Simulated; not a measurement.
# Geometry relaxation of SnBr4Cl (part 1 of 2)

The run: geometry relaxation of SnBr4Cl (6 atoms in the cell). Method and program: DFT PBE, scalar-relativistic, plane waves, PAW, no spin polarisation.

The structure was made by a generator, so it may or may not be a known phase.

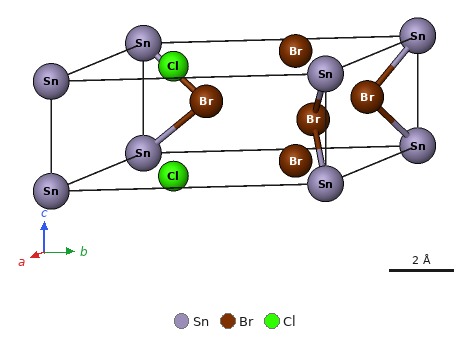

*The starting structure (ball-and-stick view of the cell of the calculation, seen slightly off an axis).*

**The input**
```yaml
crystal:
  lattice:
    - [8.8267869932, 0.0, 0.0]
    - [-4.4133934966, 7.6442217699, 0.0]
    - [0.0, 0.0, 3.5110204227]
  atoms:
    - { symbol: Sn, position: [0.0, 0.0, 0.0] }
    - { symbol: Br, position: [0.3333333333, 0.6666666667, 0.0] }
    - { symbol: Br, position: [0.7243628203, 0.8621814102, 0.5] }
    - { symbol: Br, position: [0.1378185898, 0.8621814102, 0.5] }
    - { symbol: Br, position: [0.1378185898, 0.2756371797, 0.5] }
    - { symbol: Cl, position: [0.6666666667, 0.3333333333, 0.0] }
basis:
  ecutwfc: 420
kpoints:
  mp_grid: { grid: [6, 6, 10] }
hamiltonian:
  xc: pbe
scf:
  occupations: { method: gaussian, width: 0.1 }
output:
  forces: true
  stress: true
  eigenvalues: true
relax:
  adjacent_minimum: "off"
  f_tol: 0.01
  max_steps: 80
  cell: { stress_tol: 0.05 }
```

Machine: 1 thread of Intel Xeon (Sapphire Rapids), 32 GiB of memory available, shared host.

Run as:
```bash
dft run input.yaml --threads 1 --pin off --max-ram 2560MiB --backend cpu --events-out ev --progress --plain --runs-dir out
```

**Log**
```
Engine: dft, x86_64-unknown-linux-gnu
Pseudopotentials: kind: paw
Pseudopotential: Sn, paw, valence charge 14, recommended cutoff 420 eV (normal), Sn.paw
Pseudopotential: Br, paw, valence charge 7, recommended cutoff 420 eV (normal), Br.paw
Pseudopotential: Cl, paw, valence charge 7, recommended cutoff 420 eV (normal), Cl.paw
Functional definition: PBE
  parameter kappa = 0.804
  parameter beta = 0.06672455060314922
  exchange = pbe_x(kappa = kappa, mu = beta*pi^2/3)
  correlation = pbe_c(beta = beta)
Crystal: 6 atoms, lattice volume = 236.902 Å³
Basis set: ecut = 420 eV, 4613 PW (Γ), exchange–correlation on 120×120×48 points (8 copies of the dense FFT grid, shifted against one another)
Bands: 31, of which v1, the nominal top of the filled ones, is band 25 counted from 1 (24 counted from 0)
Symmetry: 12 space group operations
Space group: P-6m2 (ITA 187), of the structure as read, at distance tolerance 6.2e-5 Å
k-points: 42 of 360 (time reversal used)
Non-local potential: Sn, projectors of the file, l = 0: 2, l = 1: 2, l = 2: 2, l = 3: 2
Non-local potential: Br, projectors of the file, l = 0: 2, l = 1: 2, l = 2: 2
Non-local potential: Cl, projectors of the file, l = 0: 2, l = 1: 2, l = 2: 2
PAW form: soft (Blöchl's): semilocal exchange-correlation on the pseudo side does not see the compensation charge
PAW one-centre angular grid: Sn, 590 points (default); XC on 64 Gauss nodes
PAW one-centre angular grid: Br, 110 points (default); XC on 64 Gauss nodes
PAW one-centre angular grid: Cl, 110 points (default); XC on 64 Gauss nodes
Initial density: superposition of atomic densities (neutral atoms: chi_scale 0, normalization atom), corrected by the library's trained network
Initial wavefunctions: pseudopotential atomic-orbital guess
Functional: x = pbe(κ = 0.804, μ = 0.2195149727645171), c = pbe(β = 0.06672455060314922)
SCF iter   1: F=—  HF=-18237.576991 eV  |F-HF|=—  |Δ(HF+E_count)|=         —  Δρ=2.30e-2  dr2=5.52e0  ethr=1.77e-3  ⟨swp⟩=8.5  Hψ=7062  notcnv=0  defer=31
preconditioner: auto → LDOS  [metal: Δε(μ)=0.010 eV  Ē_g=9.682 eV  σ=0.100 eV  W_gap=0.06  n_scr=32 (ndim 8)  ℏωp=15.1 eV  f_vac=0.218  D(μ)=5.61/eV (n_scr^D=32)  β→1.0]
SCF iter   2: F=—  HF=-18270.851636 eV  |F-HF|=—  |Δ(HF+E_count)|=    3.33e1  Δρ=1.38e-1  dr2=2.48e2  ethr=1.77e-3  ⟨swp⟩=4.6  Hψ=3472  notcnv=0  defer=73  recentre
SCF iter   3: F=—  HF=-18237.227196 eV  |F-HF|=—  |Δ(HF+E_count)|=    3.36e1  Δρ=1.36e-2  dr2=1.18e0  ethr=1.77e-3  ⟨swp⟩=3.4  Hψ=3210  notcnv=1  defer=46
SCF iter   4: F=—  HF=-18237.176867 eV  |F-HF|=—  |Δ(HF+E_count)|=   5.03e-2  Δρ=1.08e-2  dr2=9.20e-1  ethr=1.77e-3  ⟨swp⟩=1.0  Hψ=1638  notcnv=0  defer=46
SCF iter   5: F=—  HF=-18237.135757 eV  |F-HF|=—  |Δ(HF+E_count)|=   4.11e-2  Δρ=7.47e-3  dr2=3.80e-1  ethr=1.77e-3  ⟨swp⟩=1.0  Hψ=1638  notcnv=0  defer=46
SCF iter   6: F=—  HF=-18237.111899 eV  |F-HF|=—  |Δ(HF+E_count)|=   2.39e-2  Δρ=4.25e-3  dr2=8.57e-2  ethr=7.76e-4  ⟨swp⟩=1.0  Hψ=1231  notcnv=0  defer=46
SCF iter   7: F=—  HF=-18237.104631 eV  |F-HF|=—  |Δ(HF+E_count)|=   7.27e-3  Δρ=3.36e-3  dr2=9.66e-2  ethr=1.75e-4  ⟨swp⟩=1.0  Hψ=1231  notcnv=0  defer=46
SCF iter   8: F=—  HF=-18237.114574 eV  |F-HF|=—  |Δ(HF+E_count)|=   9.94e-3  Δρ=5.31e-3  dr2=2.46e-1  ethr=1.75e-4  ⟨swp⟩=2.0  Hψ=1933  notcnv=0  defer=46  recentre
SCF iter   9: F=—  HF=-18237.101319 eV  |F-HF|=—  |Δ(HF+E_count)|=   1.33e-2  Δρ=1.35e-3  dr2=1.39e-2  ethr=1.75e-4  ⟨swp⟩=1.3  Hψ=1657  notcnv=0  defer=52
SCF iter  10: F=—  HF=-18237.099929 eV  |F-HF|=—  |Δ(HF+E_count)|=   1.39e-3  Δρ=4.99e-4  dr2=2.11e-3  ethr=2.83e-5  ⟨swp⟩=1.0  Hψ=1250  notcnv=0  defer=52
SCF iter  11: F=—  HF=-18237.099763 eV  |F-HF|=—  |Δ(HF+E_count)|=   1.66e-4  Δρ=9.78e-5  dr2=2.69e-5  ethr=4.30e-6  ⟨swp⟩=1.0  Hψ=1250  notcnv=0  defer=52
SCF iter  12: F=—  HF=-18237.099840 eV  |F-HF|=—  |Δ(HF+E_count)|=   7.64e-5  Δρ=2.19e-5  dr2=1.74e-6  ethr=5.49e-8  ⟨swp⟩=2.0  Hψ=1951  notcnv=0  defer=52
SCF iter  13: F=-18237.099840 eV  HF=-18237.099840 eV  |F-HF|=3.38e-8  |Δ(HF+E_count)|=   8.72e-8  Δρ=6.19e-6  dr2=9.08e-8  ethr=2.04e-10  ⟨swp⟩=13.9  Hψ=8264  notcnv=0
SCF 1 converged in 13 iterations: F = -18237.099840 eV  dr2 = 9.08e-8
  greatest PAW one-centre occupation: 0.993 electrons in one spin orbital (limit 2), on the Sn atom at site 0 (counted from 0), in its partial waves of l = 2
relax step   1: F+E_penalty+E_count = -18237.09983991 eV  Δ(F+E_penalty+E_count) = +0.000e0 eV  max|allowed force component| = 2.090e-2 eV/Å  Δτ_max = 0.0000 Å  P = -0.267 GPa  Ω = 236.902 Å³  (13 SCF iters, dr2 threshold 1.00e-7 eV, accepted)
Crystal: 6 atoms, lattice volume = 235.544 Å³
Basis set: ecut = 420 eV, 4589 PW (Γ), exchange–correlation on 120×120×48 points (8 copies of the dense FFT grid, shifted against one another)
Initial density: handed on by an earlier stage of this run
Initial wavefunctions: those handed on with the density
iter 1 solved again at ethr=2.42e-5 eV; its pass at ethr=3.10e-3 eV (dr2=1.19e-2 eV) is discarded
SCF iter   1: F=—  HF=-18237.107745 eV  |F-HF|=—  |Δ(HF+E_count)|=         —  Δρ=1.23e-3  dr2=1.18e-2  ethr=2.42e-5  ⟨swp⟩=1.7  Hψ=7083  notcnv=0
preconditioner: auto → LDOS  [metal: Δε(μ)=0.055 eV  Ē_g=9.547 eV  σ=0.100 eV  W_gap=0.29  n_scr=32 (ndim 8)  ℏωp=15.1 eV  f_vac=0.216  D(μ)=4.64/eV (n_scr^D=20)  β→1.0]
SCF iter   2: F=—  HF=-18237.106945 eV  |F-HF|=—  |Δ(HF+E_count)|=   8.00e-4  Δρ=4.72e-4  dr2=1.53e-3  ethr=2.40e-5  ⟨swp⟩=2.0  Hψ=1626  notcnv=0
SCF iter   3: F=—  HF=-18237.106637 eV  |F-HF|=—  |Δ(HF+E_count)|=   3.07e-4  Δρ=2.16e-4  dr2=3.81e-4  ethr=3.13e-6  ⟨swp⟩=2.0  Hψ=2056  notcnv=0
SCF iter   4: F=—  HF=-18237.106624 eV  |F-HF|=—  |Δ(HF+E_count)|=   1.38e-5  Δρ=6.80e-5  dr2=2.80e-5  ethr=7.77e-7  ⟨swp⟩=2.0  Hψ=1590  notcnv=0
SCF iter   5: F=—  HF=-18237.106617 eV  |F-HF|=—  |Δ(HF+E_count)|=   6.13e-6  Δρ=1.59e-5  dr2=1.23e-6  ethr=5.72e-8  ⟨swp⟩=2.0  Hψ=1748  notcnv=0
SCF iter   6: F=-18237.106617 eV  HF=-18237.106617 eV  |F-HF|=5.16e-8  |Δ(HF+E_count)|=   1.62e-7  Δρ=3.20e-6  dr2=6.72e-8  ethr=1.22e-9  ⟨swp⟩=7.9  Hψ=6578  notcnv=0
SCF 2 converged in 6 iterations: F = -18237.106617 eV  dr2 = 6.72e-8
relax step   2: F+E_penalty+E_count = -18237.10661725 eV  Δ(F+E_penalty+E_count) = -6.777e-3 eV  max|allowed force component| = 3.432e-2 eV/Å  Δτ_max = 0.0010 Å  P = -0.093 GPa  Ω = 235.544 Å³  energy of the carried Pulay correction = +1.279e-4 eV  (6 SCF iters, dr2 threshold 6.00e-7 eV, accepted)
Crystal: 6 atoms, lattice volume = 234.956 Å³
iter 1 solved again at ethr=8.15e-6 eV; its pass at ethr=3.10e-3 eV (dr2=3.99e-3 eV) is discarded
SCF iter   1: F=—  HF=-18237.109105 eV  |F-HF|=—  |Δ(HF+E_count)|=         —  Δρ=9.91e-4  dr2=3.97e-3  ethr=8.15e-6  ⟨swp⟩=2.0  Hψ=7907  notcnv=0
preconditioner: auto → LDOS  [metal: Δε(μ)=0.027 eV  Ē_g=9.607 eV  σ=0.100 eV  W_gap=0.15  n_scr=32 (ndim 8)  ℏωp=15.1 eV  f_vac=0.218  D(μ)=4.64/eV (n_scr^D=20)  β→1.0]
SCF iter   2: F=—  HF=-18237.108910 eV  |F-HF|=—  |Δ(HF+E_count)|=   1.95e-4  Δρ=4.64e-4  dr2=1.40e-3  ethr=8.10e-6  ⟨swp⟩=2.0  Hψ=1900  notcnv=0
SCF iter   3: F=—  HF=-18237.108719 eV  |F-HF|=—  |Δ(HF+E_count)|=   1.91e-4  Δρ=1.28e-4  dr2=1.10e-4  ethr=2.86e-6  ⟨swp⟩=2.0  Hψ=1780  notcnv=0
SCF iter   4: F=—  HF=-18237.108759 eV  |F-HF|=—  |Δ(HF+E_count)|=   4.08e-5  Δρ=4.30e-5  dr2=5.02e-6  ethr=2.25e-7  ⟨swp⟩=2.2  Hψ=1943  notcnv=0
SCF iter   5: F=—  HF=-18237.108758 eV  |F-HF|=—  |Δ(HF+E_count)|=   1.14e-6  Δρ=1.23e-5  dr2=2.65e-7  ethr=1.02e-8  ⟨swp⟩=2.3  Hψ=2134  notcnv=0
SCF iter   6: F=-18237.108758 eV  HF=-18237.108758 eV  |F-HF|=1.73e-8  |Δ(HF+E_count)|=   9.53e-9  Δρ=3.38e-6  dr2=2.93e-8  ethr=5.00e-10  ⟨swp⟩=7.3  Hψ=6005  notcnv=0
SCF 3 converged in 6 iterations: F = -18237.108758 eV  dr2 = 2.93e-8
relax step   3: F+E_penalty+E_count = -18237.10875817 eV  Δ(F+E_penalty+E_count) = -2.141e-3 eV  max|allowed force component| = 4.416e-2 eV/Å  Δτ_max = 0.0119 Å  P = +0.191 GPa  Ω = 234.956 Å³  energy of the carried Pulay correction = +1.834e-4 eV  (6 SCF iters, dr2 threshold 2.45e-7 eV, accepted)
Crystal: 6 atoms, lattice volume = 236.368 Å³
iter 1 solved again at ethr=4.74e-6 eV; its pass at ethr=3.10e-3 eV (dr2=2.32e-3 eV) is discarded
SCF iter   1: F=—  HF=-18237.110507 eV  |F-HF|=—  |Δ(HF+E_count)|=         —  Δρ=6.54e-4  dr2=2.38e-3  ethr=4.74e-6  ⟨swp⟩=3.4  Hψ=7609  notcnv=0
preconditioner: auto → LDOS  [metal: Δε(μ)=0.038 eV  Ē_g=9.592 eV  σ=0.100 eV  W_gap=0.21  n_scr=32 (ndim 8)  ℏωp=15.1 eV  f_vac=0.222  D(μ)=5.50/eV (n_scr^D=32)  β→1.0]
SCF iter   2: F=—  HF=-18237.110231 eV  |F-HF|=—  |Δ(HF+E_count)|=   2.76e-4  Δρ=1.89e-4  dr2=2.85e-4  ethr=4.74e-6  ⟨swp⟩=1.0  Hψ=1302  notcnv=0
SCF iter   3: F=—  HF=-18237.110199 eV  |F-HF|=—  |Δ(HF+E_count)|=   3.22e-5  Δρ=6.88e-5  dr2=2.90e-5  ethr=5.81e-7  ⟨swp⟩=2.0  Hψ=1684  notcnv=0
SCF iter   4: F=—  HF=-18237.110260 eV  |F-HF|=—  |Δ(HF+E_count)|=   6.08e-5  Δρ=3.00e-5  dr2=2.95e-6  ethr=5.92e-8  ⟨swp⟩=2.2  Hψ=1614  notcnv=0
SCF iter   5: F=-18237.110259 eV  HF=-18237.110259 eV  |F-HF|=2.88e-8  |Δ(HF+E_count)|=   4.08e-7  Δρ=5.39e-6  dr2=7.05e-8  ethr=2.63e-10  ⟨swp⟩=6.1  Hψ=7367  notcnv=0
SCF 4 converged in 5 iterations: F = -18237.110259 eV  dr2 = 7.05e-8
relax step   4: F+E_penalty+E_count = -18237.11025932 eV  Δ(F+E_penalty+E_count) = -1.501e-3 eV  max|allowed force component| = 1.413e-2 eV/Å  Δτ_max = 0.0001 Å  P = +0.110 GPa  Ω = 236.368 Å³  energy of the carried Pulay correction = +5.022e-5 eV  (5 SCF iters, dr2 threshold 1.29e-7 eV, accepted)
Crystal: 6 atoms, lattice volume = 241.026 Å³
Basis set: ecut = 420 eV, 4703 PW (Γ), exchange–correlation on 120×120×48 points (8 copies of the dense FFT grid, shifted against one another)
iter 1 solved again at ethr=3.77e-5 eV; its pass at ethr=3.10e-3 eV (dr2=1.85e-2 eV) is discarded
SCF iter   1: F=—  HF=-18237.114032 eV  |F-HF|=—  |Δ(HF+E_count)|=         —  Δρ=1.45e-3  dr2=1.85e-2  ethr=3.77e-5  ⟨swp⟩=1.9  Hψ=8144  notcnv=0
preconditioner: auto → LDOS  [metal: Δε(μ)=0.022 eV  Ē_g=9.584 eV  σ=0.100 eV  W_gap=0.12  n_scr=32 (ndim 8)  ℏωp=14.9 eV  f_vac=0.232  D(μ)=6.56/eV (n_scr^D=44)  β→1.0]
SCF iter   2: F=—  HF=-18237.112930 eV  |F-HF|=—  |Δ(HF+E_count)|=   1.10e-3  Δρ=4.68e-4  dr2=7.84e-4  ethr=3.77e-5  ⟨swp⟩=1.0  Hψ=1302  notcnv=0
SCF iter   3: F=—  HF=-18237.112821 eV  |F-HF|=—  |Δ(HF+E_count)|=   1.09e-4  Δρ=1.38e-4  dr2=1.48e-4  ethr=1.60e-6  ⟨swp⟩=2.0  Hψ=1917  notcnv=0
SCF iter   4: F=—  HF=-18237.112792 eV  |F-HF|=—  |Δ(HF+E_count)|=   2.90e-5  Δρ=3.70e-5  dr2=4.42e-6  ethr=3.02e-7  ⟨swp⟩=2.0  Hψ=1679  notcnv=0
SCF iter   5: F=—  HF=-18237.112854 eV  |F-HF|=—  |Δ(HF+E_count)|=   6.22e-5  Δρ=1.26e-5  dr2=3.24e-7  ethr=9.02e-9  ⟨swp⟩=2.0  Hψ=2264  notcnv=0
SCF iter   6: F=—  HF=-18237.112854 eV  |F-HF|=—  |Δ(HF+E_count)|=   1.34e-7  Δρ=3.44e-6  dr2=7.21e-8  ethr=6.58e-11  ⟨swp⟩=8.1  Hψ=6737  notcnv=0
SCF iter   7: F=-18237.112854 eV  HF=-18237.112854 eV  |F-HF|=2.49e-9  |Δ(HF+E_count)|=   3.24e-9  Δρ=1.05e-6  dr2=4.23e-9  ethr=6.58e-11  ⟨swp⟩=5.1  Hψ=4808  notcnv=0
SCF 5 converged in 7 iterations: F = -18237.112854 eV  dr2 = 4.23e-9
relax step   5: F+E_penalty+E_count = -18237.11285443 eV  Δ(F+E_penalty+E_count) = -2.595e-3 eV  max|allowed force component| = 3.495e-2 eV/Å  Δτ_max = 0.0167 Å  P = +0.013 GPa  Ω = 241.026 Å³  energy of the carried Pulay correction = -3.836e-4 eV  (7 SCF iters, dr2 threshold 3.22e-8 eV, accepted)
Crystal: 6 atoms, lattice volume = 250.082 Å³
Basis set: ecut = 420 eV, 4895 PW (Γ), exchange–correlation on 120×120×48 points (8 copies of the dense FFT grid, shifted against one another)
iter 1 solved again at ethr=2.02e-4 eV; its pass at ethr=3.10e-3 eV (dr2=9.89e-2 eV) is discarded
SCF iter   1: F=—  HF=-18237.120724 eV  |F-HF|=—  |Δ(HF+E_count)|=         —  Δρ=3.33e-3  dr2=9.88e-2  ethr=2.02e-4  ⟨swp⟩=2.0  Hψ=7363  notcnv=0
preconditioner: auto → LDOS  [metal: Δε(μ)=0.020 eV  Ē_g=9.610 eV  σ=0.100 eV  W_gap=0.11  n_scr=32 (ndim 8)  ℏωp=14.7 eV  f_vac=0.250  D(μ)=7.65/eV (n_scr^D=56)  β→1.0]
SCF iter   2: F=—  HF=-18237.115617 eV  |F-HF|=—  |Δ(HF+E_count)|=   5.11e-3  Δρ=1.03e-3  dr2=2.71e-3  ethr=2.02e-4  ⟨swp⟩=1.0  Hψ=1302  notcnv=0
SCF iter   3: F=—  HF=-18237.115452 eV  |F-HF|=—  |Δ(HF+E_count)|=   1.65e-4  Δρ=3.39e-4  dr2=6.29e-4  ethr=5.54e-6  ⟨swp⟩=2.0  Hψ=1998  notcnv=0
SCF iter   4: F=—  HF=-18237.115330 eV  |F-HF|=—  |Δ(HF+E_count)|=   1.22e-4  Δρ=8.82e-5  dr2=2.70e-5  ethr=1.28e-6  ⟨swp⟩=2.0  Hψ=1770  notcnv=0
SCF iter   5: F=—  HF=-18237.115363 eV  |F-HF|=—  |Δ(HF+E_count)|=   3.33e-5  Δρ=3.69e-5  dr2=4.32e-6  ethr=5.51e-8  ⟨swp⟩=2.0  Hψ=2261  notcnv=0
SCF iter   6: F=—  HF=-18237.115363 eV  |F-HF|=—  |Δ(HF+E_count)|=   1.21e-7  Δρ=8.23e-6  dr2=7.96e-7  ethr=8.83e-9  ⟨swp⟩=1.0  Hψ=1303  notcnv=0
SCF iter   7: F=—  HF=-18237.115363 eV  |F-HF|=—  |Δ(HF+E_count)|=   1.48e-7  Δρ=3.84e-6  dr2=8.84e-8  ethr=1.63e-9  ⟨swp⟩=2.8  Hψ=2243  notcnv=0
SCF iter   8: F=-18237.115363 eV  HF=-18237.115363 eV  |F-HF|=4.79e-9  |Δ(HF+E_count)|=   1.01e-8  Δρ=1.40e-6  dr2=6.57e-9  ethr=1.56e-10  ⟨swp⟩=7.5  Hψ=5858  notcnv=0
SCF 6 converged in 8 iterations: F = -18237.115363 eV  dr2 = 6.57e-9
relax step   6: F+E_penalty+E_count = -18237.11536288 eV  Δ(F+E_penalty+E_count) = -2.508e-3 eV  max|allowed force component| = 1.103e-2 eV/Å  Δτ_max = 0.0405 Å  P = +0.022 GPa  Ω = 250.082 Å³  energy of the carried Pulay correction = -1.203e-3 eV  (8 SCF iters, dr2 threshold 7.63e-8 eV, accepted)
Crystal: 6 atoms, lattice volume = 251.758 Å³
Basis set: ecut = 420 eV, 4943 PW (Γ), exchange–correlation on 120×120×48 points (8 copies of the dense FFT grid, shifted against one another)
iter 1 solved again at ethr=4.26e-6 eV; its pass at ethr=3.10e-3 eV (dr2=2.09e-3 eV) is discarded
SCF iter   1: F=—  HF=-18237.115520 eV  |F-HF|=—  |Δ(HF+E_count)|=         —  Δρ=4.14e-4  dr2=2.14e-3  ethr=4.26e-6  ⟨swp⟩=2.0  Hψ=7035  notcnv=0
preconditioner: auto → LDOS  [metal: Δε(μ)=0.025 eV  Ē_g=9.562 eV  σ=0.100 eV  W_gap=0.14  n_scr=32 (ndim 8)  ℏωp=14.6 eV  f_vac=0.252  D(μ)=6.09/eV (n_scr^D=44)  β→1.0]
SCF iter   2: F=—  HF=-18237.115349 eV  |F-HF|=—  |Δ(HF+E_count)|=   1.71e-4  Δρ=1.93e-4  dr2=2.01e-4  ethr=4.26e-6  ⟨swp⟩=1.2  Hψ=1312  notcnv=0
SCF iter   3: F=—  HF=-18237.115338 eV  |F-HF|=—  |Δ(HF+E_count)|=   1.16e-5  Δρ=1.10e-4  dr2=1.26e-4  ethr=4.10e-7  ⟨swp⟩=2.0  Hψ=2035  notcnv=0
SCF iter   4: F=—  HF=-18237.115312 eV  |F-HF|=—  |Δ(HF+E_count)|=   2.55e-5  Δρ=2.97e-5  dr2=8.40e-6  ethr=2.58e-7  ⟨swp⟩=2.0  Hψ=1637  notcnv=0
SCF iter   5: F=—  HF=-18237.115350 eV  |F-HF|=—  |Δ(HF+E_count)|=   3.73e-5  Δρ=1.27e-5  dr2=5.52e-7  ethr=1.71e-8  ⟨swp⟩=2.5  Hψ=2283  notcnv=0
SCF iter   6: F=—  HF=-18237.115349 eV  |F-HF|=—  |Δ(HF+E_count)|=   1.61e-7  Δρ=2.17e-6  dr2=2.03e-8  ethr=1.13e-9  ⟨swp⟩=2.0  Hψ=1886  notcnv=0
SCF iter   7: F=-18237.115349 eV  HF=-18237.115349 eV  |F-HF|=7.46e-10  |Δ(HF+E_count)|=   2.21e-9  Δρ=5.06e-7  dr2=1.15e-9  ethr=2.11e-11  ⟨swp⟩=7.1  Hψ=5945  notcnv=0
SCF 7 converged in 7 iterations: F = -18237.115349 eV  dr2 = 1.15e-9
```

Time and hardware: the PBE cell relaxation behind this (6 atoms in its input) took 2.8 min (wall time) on one thread of Intel Xeon Platinum 8488C (Sapphire Rapids). The machine was shared, so the time is rough. The program was a development build.
